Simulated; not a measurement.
# TaNi3: magnetic order and moments

The task, for TaNi3: make a base run at the listed cell, then find which magnetic order is lowest.

Program: an electronic-structure code. Level of theory: DFT PBE, scalar-relativistic, plane waves, PAW for the base; runs at other levels say so in their headings and inputs. These are calculated values, not measurements.

**1. The starting structure**

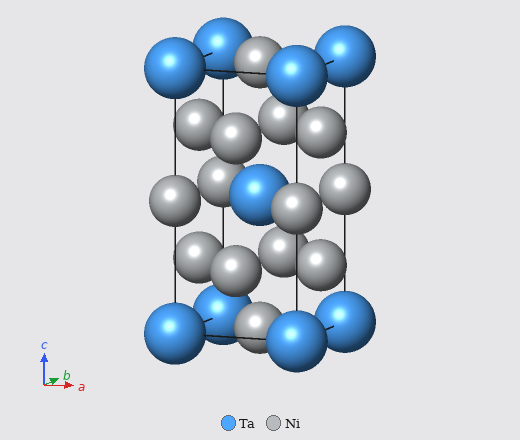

Start, viewed slightly off an axis; tantalum blue, nickel light grey. Atoms on the faces are drawn again on the opposite ones. The cell drawn here is the conventional one.

Structure file:

```cif
data_structure
_symmetry_space_group_name_H-M 'P 1'
_symmetry_Int_Tables_number 1
_cell_length_a 4.5246
_cell_length_b 4.5246
_cell_length_c 4.5246
_cell_angle_alpha 132.742
_cell_angle_beta 132.742
_cell_angle_gamma 69.059
_cell_volume 49.04
loop_
_atom_site_label
_atom_site_type_symbol
_atom_site_fract_x
_atom_site_fract_y
_atom_site_fract_z
_atom_site_occupancy
Ta1 Ta 0.00000 0.00000 0.00000 1
Ni1 Ni 0.75000 0.25000 0.50000 1
Ni2 Ni 0.25000 0.75000 0.50000 1
Ni3 Ni 0.50000 0.50000 0.00000 1
```

Source of the structure: the Crystallography Open Database. It is taken as it stands there.

**2. Probe: one point at the start**

Contents of input.yaml:

```yaml
crystal:
  lattice:
    - [-1.8135, 1.8135, 3.7275]
    - [1.8135, -1.8135, 3.7275]
    - [1.8135, 1.8135, -3.7275]
  atoms:
    - { symbol: Ta, position: [0.0, 0.0, 0.0] }
    - { symbol: Ni, position: [0.75, 0.25, 0.5], spin: 2.0 }
    - { symbol: Ni, position: [0.25, 0.75, 0.5], spin: 2.0 }
    - { symbol: Ni, position: [0.5, 0.5, 0.0], spin: 2.0 }
basis:
  ecutwfc: 420
kpoints:
  mp_grid: { grid: [8, 8, 8] }
hamiltonian:
  xc: pbe
scf:
  occupations: { method: gaussian, width: 0.1 }
output:
  forces: true
  stress: true
  eigenvalues: true
  populations: true
magnetization:
  spin_polarized: true
```

The run is started by

```
> dft run input.yaml --threads 1 --pin off --max-ram 2560MiB --backend cpu --events-out ev --progress --plain --runs-dir out
```

The program printed (excerpt; [...] marks lines left out):

```text
Warning: RAYON_NUM_THREADS=1 ignored (pool sized by the plan → 1); use --threads N
[...]
Pseudopotentials: kind: paw
Pseudopotential: Ta, paw, valence charge 13, recommended cutoff 420 eV (normal), Ta.paw
Pseudopotential: Ni, paw, valence charge 18, recommended cutoff 420 eV (normal), Ni.paw
Functional definition: PBE
[...]
Crystal: 4 atoms, lattice volume = 49.036 Å³
Basis set: ecut = 420 eV, 977 PW (Γ), exchange–correlation on 64×64×64 points (8 copies of the dense FFT grid, shifted against one another)
Bands: 44, of which v1, the nominal top of the filled ones, is band 34 counted from 1 (33 counted from 0)
Symmetry: 16 space group operations
Space group: I4/mmm (ITA 139), of the structure as read, at distance tolerance 3.7e-5 Å
Magnetic group: BNS 139.531 (UNI 1191), of the structure as read, at distance tolerance 3.7e-5 Å
k-points: 59 of 512
[...]
Starting moments: Σ|m| = 6 μB on 3 of 4 sites
[...]
SCF iter   1: F=—  HF=-27451.728794 eV  |F-HF|=—  |Δ(HF+E_count)|=         —  Δρ=2.39e-1 (↑2.39e-1 ↓1.72e-1)  dr2=2.10e0  dr2_m=1.87e1  M=0.467 μB ∫|m|=0.854 μB  β_m=0.30  ethr=3.10e-3  ⟨swp⟩=5.7  Hψ=16752  notcnv=0  defer=47
[...]
spin=Collinear: Kerker preconditioning applied to the charge; magnetization (m = ρ↑ − ρ↓) channel mixes plain (no charge-response kernel on spin).
[...]
SCF iter  13: F=-27452.887447 eV  HF=-27452.887447 eV  |F-HF|=9.08e-8  |Δ(HF+E_count)|=   9.57e-9  Δρ=7.88e-6 (↑7.88e-6 ↓7.76e-6)  dr2=9.60e-8  dr2_m=7.49e-12  M=-0.000 μB ∫|m|=0.000 μB  ethr=1.93e-11  ⟨swp⟩=8.2  Hψ=21496  notcnv=0
[...]
WARN: the starting moments were not kept: the SCF closed with an absolute magnetisation of 3.5e-6 μB, where they sum to 6 μB in size (3 sites). That is at most 0.1 of that sum. Measured as dr2_m measures the in/out step, that magnetisation stands 5.0e-12 eV from none, at or under the [...]
SCF converged after 13 iterations
Magnetization: -0.0000 μB (33.5000 up, 33.5000 down)
Absolute magnetization: 0.0000 μB (∫|ρ↑−ρ↓|, with the PAW one-centre terms)
Spin contamination: 0.0000 ħ² per cell (⟨S²⟩ above its minimum at these occupations)
Per-site moments (μB) at R_I (Å): [(4.0493914622469984e-7, 1.0579289718374882), (-6.004651931429284e-7, 1.0579289718374882), (-6.004651931528934e-7, 1.0579289718374882), (-5.929356626402209e-7, 1.0579289718374882)]
Free energy (F): -27452.887447 eV
[...]
E sigma→0 (E₀):  -27452.882830 eV
Entropy (-TS):   -0.009234 eV (-2.309 meV/atom)
Fermi energy:    19.307743 eV
[...]
--- Forces (eV/Å), atoms counted from 1 ---
  atom   1  Ta     0.00000000     0.00000000     0.00000000
  atom   2  Ni     0.00000000    -0.00000000     0.00000000
  atom   3  Ni     0.00000000     0.00000000     0.00000000
  atom   4  Ni     0.00000000    -0.00000000     0.00000000
[...]
--- Stress (GPa, compression-positive) ---
        2.324719       0.000000       0.000000
        0.000000       2.324719       0.000000
        0.000000       0.000000       2.519122
  P = ⅓ Tr σ = 2.3895 GPa (23.895 kbar)
--- Band table (eV; the first three rows and the last of 118) ---
[...]
--- Löwdin populations: 4 sites ---
  site symbol       q [e]    m [muB]
     0     Ta     13.0336     0.0000
     1     Ni     17.7156    -0.0000
     2     Ni     17.7156    -0.0000
     3     Ni     17.7765    -0.0000
  spilling = 0.011324 (of n_electrons = 67.000000)
```

Run time: 23 s. Hardware: 1 thread of Arm Neoverse V2, shared host; peak memory 0.52 GiB.

By site:

| atom | Löwdin electrons |
| --- | --- |
| Ta1 | 13.03 |
| Ni2 | 17.72 |
| Ni3 | 17.72 |
| Ni4 | 17.78 |

The Löwdin counts miss 0.76 of the 67 electrons, which the atomic orbitals do not span, so they are no charges.

Read-out: pressure 2.4 GPa, largest force 0.00 eV/Å, gap on this mesh none (metal). The gap decides the next run's mesh: 16×16×16 points.

**3. The base run**

Contents of input.yaml:

```yaml
crystal:
  lattice:
    - [-1.8135, 1.8135, 3.7275]
    - [1.8135, -1.8135, 3.7275]
    - [1.8135, 1.8135, -3.7275]
  atoms:
    - { symbol: Ta, position: [0.0, 0.0, 0.0] }
    - { symbol: Ni, position: [0.75, 0.25, 0.5] }
    - { symbol: Ni, position: [0.25, 0.75, 0.5] }
    - { symbol: Ni, position: [0.5, 0.5, 0.0] }
basis:
  ecutwfc: 420
kpoints:
  mp_grid: { grid: [16, 16, 16] }
hamiltonian:
  xc: pbe
scf:
  occupations: { method: gaussian, width: 0.1 }
output:
  forces: true
  stress: true
  eigenvalues: true
  populations: true
```

The run is started by

```
> dft run input.yaml --threads 1 --pin off --max-ram 2560MiB --backend cpu --events-out ev --progress --plain --runs-dir out
```

The program printed (excerpt; [...] marks lines left out):

```text
Warning: RAYON_NUM_THREADS=1 ignored (pool sized by the plan → 1); use --threads N
[...]
[... 4 set-up lines as earlier in the session ...]
[...]
Crystal: 4 atoms, lattice volume = 49.036 Å³
Basis set: ecut = 420 eV, 977 PW (Γ), exchange–correlation on 64×64×64 points (8 copies of the dense FFT grid, shifted against one another)
Bands: 41, of which v1, the nominal top of the filled ones, is band 34 counted from 1 (33 counted from 0)
[... 2 set-up lines as earlier in the session ...]
k-points: 349 of 4096
[...]
SCF iter   1: F=—  HF=-27452.886344 eV  |F-HF|=—  |Δ(HF+E_count)|=         —  Δρ=7.63e-3  dr2=2.44e-2  ethr=1.77e-3  ⟨swp⟩=5.4  Hψ=45075  notcnv=0
[...]
SCF converged after 6 iterations
Free energy (F): -27452.886755 eV
[...]
E sigma→0 (E₀):  -27452.883279 eV
Entropy (-TS):   -0.006953 eV (-1.738 meV/atom)
Fermi energy:    19.362322 eV
[...]
--- Forces (eV/Å), atoms counted from 1 ---
  atom   1  Ta     0.00000000     0.00000000    -0.00000000
  atom   2  Ni     0.00000000    -0.00000000     0.00000000
  atom   3  Ni    -0.00000000    -0.00000000     0.00000000
  atom   4  Ni     0.00000000     0.00000000    -0.00000000
[...]
--- Stress (GPa, compression-positive) ---
        2.253661       0.000000       0.000000
        0.000000       2.253661       0.000000
        0.000000       0.000000       2.674130
  P = ⅓ Tr σ = 2.3938 GPa (23.938 kbar)
--- Band table (eV; the first three rows and the last of 349) ---
[...]
--- Löwdin populations: 4 sites ---
  site symbol       q [e]
     0     Ta     13.0331
     1     Ni     17.7158
     2     Ni     17.7158
     3     Ni     17.7758
  spilling = 0.011338 (of n_electrons = 67.000000)
```

It took 35 s on 1 thread of Arm Neoverse V2, shared host; peak memory 0.71 GiB.

By site:

| atom | Löwdin electrons |
| --- | --- |
| Ta1 | 13.03 |
| Ni2 | 17.72 |
| Ni3 | 17.72 |
| Ni4 | 17.78 |

The Löwdin counts miss 0.76 of the 67 electrons, which the atomic orbitals do not span, so they are no charges.

Result: -6863.2208 eV/atom at zero smearing, pressure 2.39 GPa and no gap on the mesh.

**4. Start: large parallel starting moments**

Contents of input.yaml:

```yaml
crystal:
  lattice:
    - [-1.8135, 1.8135, 3.7275]
    - [1.8135, -1.8135, 3.7275]
    - [1.8135, 1.8135, -3.7275]
  atoms:
    - { symbol: Ta, position: [0.0, 0.0, 0.0] }
    - { symbol: Ni, position: [0.75, 0.25, 0.5], spin: 3.5 }
    - { symbol: Ni, position: [0.25, 0.75, 0.5], spin: 3.5 }
    - { symbol: Ni, position: [0.5, 0.5, 0.0], spin: 3.5 }
basis:
  ecutwfc: 420
kpoints:
  mp_grid: { grid: [16, 16, 16] }
hamiltonian:
  xc: pbe
scf:
  occupations: { method: gaussian, width: 0.1 }
  lower_state_search: "off"
output:
  forces: true
  stress: true
  eigenvalues: true
  populations: true
magnetization:
  spin_polarized: true
```

The run is started by

```
> dft run input.yaml --threads 1 --pin off --max-ram 2560MiB --backend cpu --events-out ev --progress --plain --runs-dir out
```

The program printed (excerpt; [...] marks lines left out):

```text
Warning: RAYON_NUM_THREADS=1 ignored (pool sized by the plan → 1); use --threads N
[...]
[... 4 set-up lines as earlier in the session ...]
[...]
Crystal: 4 atoms, lattice volume = 49.036 Å³
Basis set: ecut = 420 eV, 977 PW (Γ), exchange–correlation on 64×64×64 points (8 copies of the dense FFT grid, shifted against one another)
Bands: 47, of which v1, the nominal top of the filled ones, is band 34 counted from 1 (33 counted from 0)
[... 2 set-up lines as earlier in the session ...]
Magnetic group: BNS 139.531 (UNI 1191), of the structure as read, at distance tolerance 3.7e-5 Å
k-points: 349 of 4096
[...]
Starting moments: Σ|m| = 10.5 μB on 3 of 4 sites
[...]
WARN: the starting moments were not kept: the SCF closed with an absolute magnetisation of 7.5e-6 μB, where they sum to 10.5 μB in size (3 sites). That is at most 0.1 of that sum. Measured as dr2_m measures the in/out step, that magnetisation stands 5.5e-12 eV from none, at or under the [...]
Per-site moments (μB) at R_I (Å): [(2.7001515834044026e-6, 1.0579289718374882), (-4.5573734784323203e-7, 1.0579289718374882), (-4.5573734802557176e-7, 1.0579289718374882), (-1.0109753023194359e-7, 1.0579289718374882)]
Free energy (F): -27452.886755 eV
[...]
E sigma→0 (E₀):  -27452.883279 eV
Entropy (-TS):   -0.006953 eV (-1.738 meV/atom)
Fermi energy:    19.362235 eV
[...]
--- Forces (eV/Å), atoms counted from 1 ---
  atom   1  Ta     0.00000000     0.00000000     0.00000000
  atom   2  Ni    -0.00000000     0.00000000     0.00000000
  atom   3  Ni     0.00000000    -0.00000000     0.00000000
  atom   4  Ni     0.00000000     0.00000000    -0.00000000
[...]
--- Stress (GPa, compression-positive) ---
        2.252906       0.000000       0.000000
        0.000000       2.252906       0.000000
        0.000000       0.000000       2.673315
  P = ⅓ Tr σ = 2.3930 GPa (23.930 kbar)
--- Band table (eV; the first three rows and the last of 698) ---
[...]
--- Löwdin populations: 4 sites ---
  site symbol       q [e]    m [muB]
     0     Ta     13.0331     0.0000
     1     Ni     17.7157    -0.0000
     2     Ni     17.7157    -0.0000
     3     Ni     17.7758    -0.0000
  spilling = 0.011337 (of n_electrons = 67.000000)
```

Wall time 2.8 min (1 thread of Arm Neoverse V2, shared host); peak memory 1.2 GiB.

Result: -6863.2208 eV/atom at zero smearing, pressure 2.39 GPa and no gap on the mesh. The moments have vanished. The log warns that the starting moments were lost.

[end of part 1 of 2]
